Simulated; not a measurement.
# Charge state +1 of Mg_Si in Si3N4 (P6_3/m)

Aim: the structure, spin and electronic states of Mg_Si in Si3N4 (P6_3/m) with charge +1. The model is a cell of 126 host atoms with 1 Si taken out and 1 Mg put in.

Method: plane-wave PAW DFT, PBEsol; relaxation and single points of a defect supercell at fixed charge in a uniform background.

### Step 1. The structure

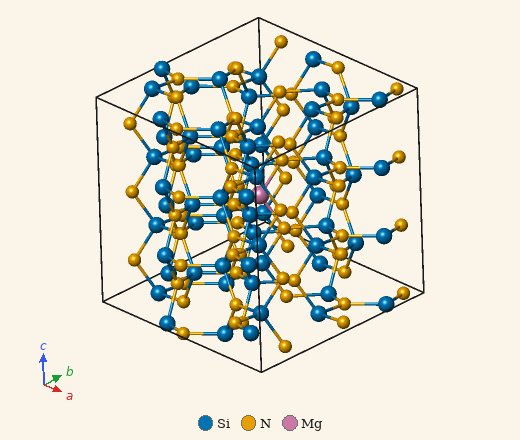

The starting structure, seen slightly off an axis (silicon blue, nitrogen orange, magnesium pink). Some periodic images of atoms are drawn too.

The cell holds 126 atoms: 53 Si, 72 N and 1 Mg. Cell: a = 13.206 Å, b = 13.206 Å, c = 8.731 Å, α = 90.0°, β = 90.0°, γ = 120.0°. It derives from Si3N4 (space group P6_3/m). Nearest the centre at fractional (0.353, 0.473, 0.583): Mg44 at 0.00 Å, N62 at 1.73 Å, N113 at 1.74 Å, N71 at 1.74 Å, N67 at 1.74 Å, Si86 at 2.91 Å, Si2 at 2.91 Å, Si56 at 3.00 Å. The cell carries charge +1.

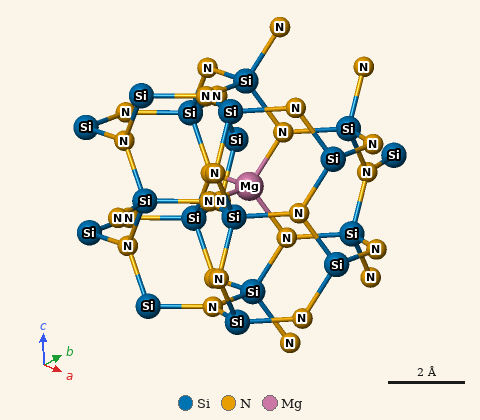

The atoms within 5 Å of the centre.

Screening for the image-charge correction: ε∞ = (4.29, 4.29, 4.37), ε0 = (8.29, 8.29, 8.25), from a response run on this crystal (DFPT, PBEsol) at that run's own cell.

The cell's shortest repeat is 8.7 Å.

Spin is on, and the cell's moment is fixed at 3 μB.

### Step 2. Relaxation, PBEsol

Each atom starts 0.05 Å or so off its site in a random direction: a symmetric start keeps its symmetry, and would miss off-centre moves and Jahn–Teller distortions. Forces are taken at one point at (¼, ¼, ¼). The cell holds 1 electron fewer than the neutral one, with a uniform background that keeps it neutral on the whole. The moment is locked at 3 μB to get this spin state; other moments, where tried, are runs of their own.

A first try with fixed occupations did not converge (100 cycles in all, 8 min). This run has a Fermi–Dirac width of 0.01 eV.

qp1_M3.relax_smeared/input.yaml

```yaml
crystal:
  lattice:
    - [11.43668588, 6.60297367, 0.0]
    - [-11.43668588, 6.60297367, 0.0]
    - [0.0, 0.0, 8.73076733]
  atoms:
    - { symbol: Si, position: [0.01950046, 0.80655545, 0.25] }
    - { symbol: Si, position: [0.3528338, 0.47322211, 0.25] }
    - { symbol: Si, position: [0.68616713, 0.13988878, 0.25] }
    - { symbol: Si, position: [0.21294502, 0.01950046, 0.08333333] }
    - { symbol: Si, position: [0.54627835, 0.68616713, 0.08333333] }
    - { symbol: Si, position: [0.87961168, 0.3528338, 0.08333333] }
    - { symbol: Si, position: [0.13988878, 0.45372165, 0.08333333] }
    - { symbol: Si, position: [0.47322211, 0.12038832, 0.08333333] }
    - { symbol: Si, position: [0.80655545, 0.78705498, 0.08333333] }
    - { symbol: Si, position: [0.19344455, 0.21294502, 0.25] }
    - { symbol: Si, position: [0.52677789, 0.87961168, 0.25] }
    - { symbol: Si, position: [0.86011122, 0.54627835, 0.25] }
    - { symbol: Si, position: [0.12038832, 0.6471662, 0.25] }
    - { symbol: Si, position: [0.45372165, 0.31383287, 0.25] }
    - { symbol: Si, position: [0.78705498, 0.98049954, 0.25] }
    - { symbol: Si, position: [0.31383287, 0.86011122, 0.08333333] }
    - { symbol: Si, position: [0.6471662, 0.52677789, 0.08333333] }
    - { symbol: Si, position: [0.98049954, 0.19344455, 0.08333333] }
    - { symbol: "N", position: [0.0, 0.66666667, 0.25] }
    - { symbol: "N", position: [0.33333333, 0.33333333, 0.25] }
    - { symbol: "N", position: [0.66666667, 0.0, 0.25] }
    - { symbol: "N", position: [0.0, 0.33333333, 0.08333333] }
    - { symbol: "N", position: [0.33333333, 0.0, 0.08333333] }
    - { symbol: "N", position: [0.66666667, 0.66666667, 0.08333333] }
    - { symbol: "N", position: [0.21345843, 0.45653274, 0.25] }
    - { symbol: "N", position: [0.54679176, 0.12319941, 0.25] }
    - { symbol: "N", position: [0.8801251, 0.78986608, 0.25] }
    - { symbol: "N", position: [0.09025902, 0.8801251, 0.08333333] }
    - { symbol: "N", position: [0.42359235, 0.54679176, 0.08333333] }
    - { symbol: "N", position: [0.75692569, 0.21345843, 0.08333333] }
    - { symbol: "N", position: [0.12319941, 0.57640765, 0.08333333] }
    - { symbol: "N", position: [0.45653274, 0.24307431, 0.08333333] }
    - { symbol: "N", position: [0.78986608, 0.90974098, 0.08333333] }
    - { symbol: "N", position: [0.21013392, 0.09025902, 0.25] }
    - { symbol: "N", position: [0.54346726, 0.75692569, 0.25] }
    - { symbol: "N", position: [0.87680059, 0.42359235, 0.25] }
    - { symbol: "N", position: [0.1198749, 0.21013392, 0.08333333] }
    - { symbol: "N", position: [0.45320824, 0.87680059, 0.08333333] }
    - { symbol: "N", position: [0.78654157, 0.54346726, 0.08333333] }
    - { symbol: "N", position: [0.24307431, 0.78654157, 0.25] }
    - { symbol: "N", position: [0.57640765, 0.45320824, 0.25] }
    - { symbol: "N", position: [0.90974098, 0.1198749, 0.25] }
    - { symbol: Si, position: [0.01950046, 0.80655545, 0.58333333] }
    - { symbol: Mg, position: [0.3528338, 0.47322211, 0.58333333] }
    - { symbol: Si, position: [0.68616713, 0.13988878, 0.58333333] }
    - { symbol: Si, position: [0.21294502, 0.01950046, 0.41666667] }
    - { symbol: Si, position: [0.54627835, 0.68616713, 0.41666667] }
    - { symbol: Si, position: [0.87961168, 0.3528338, 0.41666667] }
    - { symbol: Si, position: [0.13988878, 0.45372165, 0.41666667] }
    - { symbol: Si, position: [0.47322211, 0.12038832, 0.41666667] }
    - { symbol: Si, position: [0.80655545, 0.78705498, 0.41666667] }
    - { symbol: Si, position: [0.19344455, 0.21294502, 0.58333333] }
    - { symbol: Si, position: [0.52677789, 0.87961168, 0.58333333] }
    - { symbol: Si, position: [0.86011122, 0.54627835, 0.58333333] }
    - { symbol: Si, position: [0.12038832, 0.6471662, 0.58333333] }
    - { symbol: Si, position: [0.45372165, 0.31383287, 0.58333333] }
    - { symbol: Si, position: [0.78705498, 0.98049954, 0.58333333] }
    - { symbol: Si, position: [0.31383287, 0.86011122, 0.41666667] }
    - { symbol: Si, position: [0.6471662, 0.52677789, 0.41666667] }
    - { symbol: Si, position: [0.98049954, 0.19344455, 0.41666667] }
    - { symbol: "N", position: [0.0, 0.66666667, 0.58333333] }
    - { symbol: "N", position: [0.33333333, 0.33333333, 0.58333333] }
    - { symbol: "N", position: [0.66666667, 0.0, 0.58333333] }
    - { symbol: "N", position: [0.0, 0.33333333, 0.41666667] }
    - { symbol: "N", position: [0.33333333, 0.0, 0.41666667] }
    - { symbol: "N", position: [0.66666667, 0.66666667, 0.41666667] }
    - { symbol: "N", position: [0.21345843, 0.45653274, 0.58333333] }
    - { symbol: "N", position: [0.54679176, 0.12319941, 0.58333333] }
    - { symbol: "N", position: [0.8801251, 0.78986608, 0.58333333] }
    - { symbol: "N", position: [0.09025902, 0.8801251, 0.41666667] }
    - { symbol: "N", position: [0.42359235, 0.54679176, 0.41666667] }
    - { symbol: "N", position: [0.75692569, 0.21345843, 0.41666667] }
    - { symbol: "N", position: [0.12319941, 0.57640765, 0.41666667] }
    - { symbol: "N", position: [0.45653274, 0.24307431, 0.41666667] }
    - { symbol: "N", position: [0.78986608, 0.90974098, 0.41666667] }
    - { symbol: "N", position: [0.21013392, 0.09025902, 0.58333333] }
    - { symbol: "N", position: [0.54346726, 0.75692569, 0.58333333] }
    - { symbol: "N", position: [0.87680059, 0.42359235, 0.58333333] }
    - { symbol: "N", position: [0.1198749, 0.21013392, 0.41666667] }
    - { symbol: "N", position: [0.45320824, 0.87680059, 0.41666667] }
    - { symbol: "N", position: [0.78654157, 0.54346726, 0.41666667] }
    - { symbol: "N", position: [0.24307431, 0.78654157, 0.58333333] }
    - { symbol: "N", position: [0.57640765, 0.45320824, 0.58333333] }
    - { symbol: "N", position: [0.90974098, 0.1198749, 0.58333333] }
    - { symbol: Si, position: [0.01950046, 0.80655545, 0.91666667] }
    - { symbol: Si, position: [0.3528338, 0.47322211, 0.91666667] }
    - { symbol: Si, position: [0.68616713, 0.13988878, 0.91666667] }
    - { symbol: Si, position: [0.21294502, 0.01950046, 0.75] }
    - { symbol: Si, position: [0.54627835, 0.68616713, 0.75] }
    - { symbol: Si, position: [0.87961168, 0.3528338, 0.75] }
    - { symbol: Si, position: [0.13988878, 0.45372165, 0.75] }
    - { symbol: Si, position: [0.47322211, 0.12038832, 0.75] }
    - { symbol: Si, position: [0.80655545, 0.78705498, 0.75] }
    - { symbol: Si, position: [0.19344455, 0.21294502, 0.91666667] }
    - { symbol: Si, position: [0.52677789, 0.87961168, 0.91666667] }
    - { symbol: Si, position: [0.86011122, 0.54627835, 0.91666667] }
    - { symbol: Si, position: [0.12038832, 0.6471662, 0.91666667] }
    - { symbol: Si, position: [0.45372165, 0.31383287, 0.91666667] }
    - { symbol: Si, position: [0.78705498, 0.98049954, 0.91666667] }
    - { symbol: Si, position: [0.31383287, 0.86011122, 0.75] }
    - { symbol: Si, position: [0.6471662, 0.52677789, 0.75] }
    - { symbol: Si, position: [0.98049954, 0.19344455, 0.75] }
    - { symbol: "N", position: [0.0, 0.66666667, 0.91666667] }
    - { symbol: "N", position: [0.33333333, 0.33333333, 0.91666667] }
    - { symbol: "N", position: [0.66666667, 0.0, 0.91666667] }
    - { symbol: "N", position: [0.0, 0.33333333, 0.75] }
    - { symbol: "N", position: [0.33333333, 0.0, 0.75] }
    - { symbol: "N", position: [0.66666667, 0.66666667, 0.75] }
    - { symbol: "N", position: [0.21345843, 0.45653274, 0.91666667] }
    - { symbol: "N", position: [0.54679176, 0.12319941, 0.91666667] }
    - { symbol: "N", position: [0.8801251, 0.78986608, 0.91666667] }
    - { symbol: "N", position: [0.09025902, 0.8801251, 0.75] }
    - { symbol: "N", position: [0.42359235, 0.54679176, 0.75] }
    - { symbol: "N", position: [0.75692569, 0.21345843, 0.75] }
    - { symbol: "N", position: [0.12319941, 0.57640765, 0.75] }
    - { symbol: "N", position: [0.45653274, 0.24307431, 0.75] }
    - { symbol: "N", position: [0.78986608, 0.90974098, 0.75] }
    - { symbol: "N", position: [0.21013392, 0.09025902, 0.91666667] }
    - { symbol: "N", position: [0.54346726, 0.75692569, 0.91666667] }
    - { symbol: "N", position: [0.87680059, 0.42359235, 0.91666667] }
    - { symbol: "N", position: [0.1198749, 0.21013392, 0.75] }
    - { symbol: "N", position: [0.45320824, 0.87680059, 0.75] }
    - { symbol: "N", position: [0.78654157, 0.54346726, 0.75] }
    - { symbol: "N", position: [0.24307431, 0.78654157, 0.91666667] }
    - { symbol: "N", position: [0.57640765, 0.45320824, 0.91666667] }
    - { symbol: "N", position: [0.90974098, 0.1198749, 0.91666667] }
  host:
    repeats: [1, 1, 3]
    atoms:
      - { symbol: Si, position: [0.01950046, 0.80655545, 0.75] }
      - { symbol: Si, position: [0.3528338, 0.47322211, 0.75] }
      # ... 40 more atoms of the perfect host
total_charge: 1
basis:
  ecutwfc: 420
  xc_grid: 2
hamiltonian:
  xc: pbesol
  pseudopotentials: { kind: paw, paw: { folder: soft_1 }, xc_functional: pbe }
kpoints:
  mp_grid: { grid: [1, 1, 1], shift: [0.25, 0.25, 0.25] }
magnetization:
  spin_polarized: true
  initial_magnetization: 3
  spin_locking: { lock_magnetization: hard }
scf:
  occupations: { method: fermi_dirac, width: 0.01 }
  max_iter: 100
output:
  forces: true
  charged_corrections:
    epsilon: [4.29, 4.29, 4.37]
    static_epsilon: [8.29, 8.29, 8.25]
    defect_position: [0.352834, 0.473222, 0.583333]
relax:
  f_tol: 0.02
  max_steps: 80
  random_displacement: { amplitude: 0.05, seed: 2774 }
checkpoint:
  write: "../qp1_M3.relax_smeared.run"
  compress: false
  write_wavefunctions: true
  write_every: 100000
```

The run is started by

```
dft run input.yaml --threads 4 --pin off --max-ram 15073MiB --backend cpu --events-out ev --progress --plain --runs-dir out
```

Numbers of over 12 decimals in the logs are rounded to 6 here.

What it wrote:

```text
[... repeated set-up lines and file paths are left out, and long positions are rounded to six places ...]
Engine: dft, aarch64-unknown-linux-gnu
Pseudopotentials: kind: paw
Pseudopotential: Si, paw, valence charge 4, recommended cutoff 420 eV (normal), soft_1/Si.paw
Pseudopotential: N, paw, valence charge 5, recommended cutoff 420 eV (normal), soft_1/N.paw
Pseudopotential: Mg, paw, valence charge 10, recommended cutoff 420 eV (normal), soft_1/Mg.paw
Functional definition: PBEsol
  exchange = pbesol_x
  correlation = pbesol_c
Crystal: 126 atoms, lattice volume = 1318.628 Å³
Basis set: ecut = 420 eV, 25805 PW (Γ), exchange–correlation on 180×180×120 points (8 copies of the dense FFT grid, shifted against one another)
Bands: 418, of which v1, the nominal top of the filled ones, is band 291 counted from 1 (290 counted from 0)
Symmetry: 1 space group operations
k-points: 1
Non-local potential: Si, projectors of the file, l = 0: 2, l = 1: 2, l = 2: 1
Non-local potential: N, projectors of the file, l = 0: 2, l = 1: 2, l = 2: 1
Non-local potential: Mg, projectors of the file, l = 0: 3, l = 1: 2, l = 2: 1
PAW form: soft (Blöchl's): semilocal exchange-correlation on the pseudo side does not see the compensation charge
PAW frozen core: Si, regenerated for the run's functional, and the local potential with it (the file was generated under x = pbe(κ = 0.804, μ = 0.219515), c = pbe(β = 0.066725))
PAW frozen core: N, regenerated for the run's functional, and the local potential with it (the file was generated under x = pbe(κ = 0.804, μ = 0.219515), c = pbe(β = 0.066725))
PAW frozen core: Mg, regenerated for the run's functional, and the local potential with it (the file was generated under x = pbe(κ = 0.804, μ = 0.219515), c = pbe(β = 0.066725))
PAW one-centre angular grid: Si, 110 points (default); XC on 64 Gauss nodes
PAW one-centre angular grid: N, 110 points (default); XC on 64 Gauss nodes
PAW one-centre angular grid: Mg, 110 points (default); XC on 64 Gauss nodes
Initial density: superposition of atomic densities (chi_scale 0.1, normalization cell, long waves kept (reshape's long-wave potential 0.28 eV rms))
Starting moments: Σ|m| = 3 μB on 126 of 126 sites
Initial wavefunctions: pseudopotential atomic-orbital guess
Functional: x = pbesol(κ = 0.804, μ = 0.123457), c = pbesol(β = 0.046)
SCF iter   1: F=—  HF=-62352.161708 eV  |F-HF|=—  |Δ(HF+E_count)|=         —  Δρ=7.55e-2 (↑7.55e-2 ↓7.40e-2)  dr2=3.31e2  dr2_m=2.57e-1  M=3.000 μB ∫|m|=3.021 μB  β_m=0.30  ethr=3.10e-3  ⟨swp⟩=6.0  Hψ=3786  notcnv=0  defer=110
preconditioner: auto → Resta (q_TF=auto, 2.380 Å⁻¹)  ε∞=3.6  [insulator: Δε(μ)=0.079 eV  Ē_g=15.209 eV  σ=0.010 eV  W_gap=0.96  n_scr=282 (ndim 8)  ℏωp=24.5 eV  f_vac=0.009  D(μ)=3.80/eV (n_scr^D=8)  ε∞_Penn≈3.6]
spin=Collinear: Resta preconditioning applied to the charge; magnetization (m = ρ↑ − ρ↓) channel mixes plain (no charge-response kernel on spin).
SCF iter   2: F=—  HF=-62274.234522 eV  |F-HF|=—  |Δ(HF+E_count)|=    7.79e1  Δρ=3.86e-2 (↑3.86e-2 ↓3.81e-2)  dr2=8.33e1  dr2_m=1.49e-1  M=3.000 μB ∫|m|=3.052 μB  β_m=0.44  ethr=3.10e-3  ⟨swp⟩=3.0  Hψ=1553  notcnv=0  defer=242
SCF iter   3: F=—  HF=-62251.412028 eV  |F-HF|=—  |Δ(HF+E_count)|=    2.28e1  Δρ=1.83e-2 (↑1.46e-2 ↓1.83e-2)  dr2=9.76e0  dr2_m=3.15e-1  M=3.000 μB ∫|m|=3.179 μB  β_m=0.54  ethr=3.10e-3  ⟨swp⟩=7.0  Hψ=1210  notcnv=0  defer=242
SCF iter   4: F=—  HF=-62250.586109 eV  |F-HF|=—  |Δ(HF+E_count)|=   8.26e-1  Δρ=1.05e-2 (↑7.68e-3 ↓1.05e-2)  dr2=4.36e0  dr2_m=1.13e-1  M=3.000 μB ∫|m|=3.180 μB  β_m=0.56  ethr=1.68e-3  ⟨swp⟩=3.0  Hψ=1065  notcnv=0  defer=242
SCF iter   5: F=—  HF=-62250.305273 eV  |F-HF|=—  |Δ(HF+E_count)|=   2.81e-1  Δρ=8.47e-3 (↑2.80e-3 ↓8.47e-3)  dr2=2.97e0  dr2_m=1.60e-1  M=3.000 μB ∫|m|=3.246 μB  β_m=0.47  ethr=7.51e-4  ⟨swp⟩=4.0  Hψ=1056  notcnv=0  defer=242
[...]
Magnetization: 3.0000 μB (292.0000 up, 289.0000 down)
Absolute magnetization: 3.1956 μB (∫|ρ↑−ρ↓|, with the PAW one-centre terms)
Spin contamination: 0.0044 ħ² per cell (⟨S²⟩ above its minimum at these occupations)
Per-site moments (μB) at R_I (Å): [(-0.000120593, 0.712795), (-0.000200266, 0.685214), (-5.0273633210502646e-5, 0.712703), [... 123 left out ...]
Free energy (F): -62257.660993 eV
Harris-Foulkes:  -62257.660993 eV  (|F-HF|=5.57e-9)
Internal energy: -62257.654123 eV  (E = F + TS)
E sigma→0 (E₀):  -62257.657558 eV
Entropy (-TS):   -0.006870 eV (-0.055 meV/atom)
Fermi energy:    7.813055 (↑ 10.212951, ↓ 7.802803) eV
--- Per-component energies (eV) ---
  E_band       = 144.948359
  E_kinetic    = 11965.763950
  E_local      = -20092.854028  (includes V_loc(G=0)·N_el)
  E_nonlocal   = 3850.429133
  E_hartree    = 7080.321552
  E_xc         = -7335.090284
  E_vxc        = -8105.540844  (∫ρ·V_xc dr)
  E_paw        = -35584.329178  (= ΣΔE_a)
  E_vpaw       = -1633.557679  (= ΣTr[D̂ρ^β])
  E_aug_tail   = 0.064367  (compensation charges beyond the density's cutoff)
  E_ewald      = -22145.714329
  E_core_change = 3.754694  (= ΣΔE_core)
  E_smearing   = -0.006870  (= −TS)
  E_closure    = -0.000000  (closes the sum)
  E_deformation_potential = 16.271560  (in the stress; not in F)
  Σ components = -62257.660993   (vs F -62257.660993, Δ=0.00e0)
--- Forces (eV/Å), atoms counted from 1 ---
  atom   1  Si    -0.00047676    -0.00113016    -0.00034842
  atom   2  Si    -0.00153292    -0.00094897     0.00183386
  [... 41 atoms left out ...]
  atom  44  Mg    -0.00018368    -0.00231148    -0.00144826
  [... 2 atoms left out ...]
  atom  47  Si    -0.00029232    -0.00424068     0.00012959
  [... 4 atoms left out ...]
  atom  52  Si     0.00040027    -0.00102652    -0.00130749
  [... 3 atoms left out ...]
  atom  56  Si     0.00054841     0.00079918    -0.00116963
  [... 5 atoms left out ...]
  atom  62  N      0.00079788    -0.00018300     0.00365087
  [... 4 atoms left out ...]
  atom  67  N      0.00118299     0.00314615     0.00187838
  [... 3 atoms left out ...]
  atom  71  N      0.00233843     0.00615714     0.00185323
  [... 14 atoms left out ...]
  atom  86  Si    -0.00256563     0.00133540     0.00149474
  [... 26 atoms left out ...]
  atom 113  N      0.00236868     0.00509474    -0.00422565
  [... 13 atoms left out ...]
  max |Σ_I F_I| component: 2.27e-5 eV/Å
--- Charged-cell corrections in eV (Makov–Payne, q = +1.000 e, ε = [8.290, 8.290, 8.250]) ---
  F (periodic)     = -62257.660993  (uncorrected; the corrections below are reported, never added to it)
  E_corr1          = +0.218289  (monopole, q²α_M/2ε̄L, of the cell on which ε is isotropic)
  F Makov-Payne    = -62257.442703  (F + E_corr1; no measured alignment; for a localised charge, not one spread in a band: unchecked)
  no potential alignment in this run, which stands beside a crystal: run the host's input off dft write-host-input, and read the two finished runs by dft place-levels (neither reads a slab, a wire or a sheet, whose cell leaves a vacuum)
--- Band table (eV) ---
  k-point 0 ↑: bands = ["-63.7663", "-30.7379", "-30.7306", "-30.7278", [... 410 left out ...] "17.1781", "17.1845", "17.2066", "17.2301"]
  k-point 0 ↓: bands = ["-63.7679", "-30.7396", "-30.7322", "-30.7297", [... 410 left out ...] "17.1958", "17.2028", "17.2226", "17.2445"]
--- Relaxed structure (7 steps of the walk, 7 accepted, 0 SCFs on fresh bases) ---
  F+E_penalty+E_count = -62257.66099277 eV   max|allowed force component| = 6.157e-3 eV/Å
  atoms:
    - { symbol: Si, position: [0.019416, 0.806096, 0.249276] }
    - { symbol: Si, position: [0.353595, 0.477025, 0.250692] }
    [... 41 atoms left out ...]
    - { symbol: Mg, position: [0.357503, 0.476143, 0.584200] }
    [... 2 atoms left out ...]
    - { symbol: Si, position: [0.549796, 0.689352, 0.413822] }
    [... 4 atoms left out ...]
    - { symbol: Si, position: [0.189040, 0.204296, 0.583788] }
    [... 3 atoms left out ...]
    - { symbol: Si, position: [0.457209, 0.311373, 0.583579] }
    [... 5 atoms left out ...]
    - { symbol: N, position: [0.330435, 0.315760, 0.583913] }
    [... 4 atoms left out ...]
    - { symbol: N, position: [0.199161, 0.452866, 0.584025] }
    [... 3 atoms left out ...]
    - { symbol: N, position: [0.434824, 0.554587, 0.398184] }
    [... 14 atoms left out ...]
    - { symbol: Si, position: [0.353762, 0.477088, 0.917864] }
    [... 26 atoms left out ...]
    - { symbol: N, position: [0.435330, 0.554758, 0.770307] }
    [... 13 atoms left out ...]
[key lines of the parts left out:]
SCF converged after 10 iterations
```

It took 11 min on 4 threads of Arm Neoverse V1, shared host; peak memory 5.6 GiB; 43 min of CPU time.

(Part 1 of 2 ends here.)

[Logs are printed without paths, hosts, clocks, repeated set-up lines and the standing remarks that a program may print on its own settings, such as how far it seeks lower states.]

[Hosts, paths, dates, database ids (printed as entryN), source tags and the programs' standing remarks are cut or masked in the printed files.]

[A defect's name tells the site on which it was built; relaxed atoms can leave that site.]

[For some hosts the program warned that the k-mesh of the response run may be too coarse for force constants and the static dielectric constant; such warnings are not shown here.]
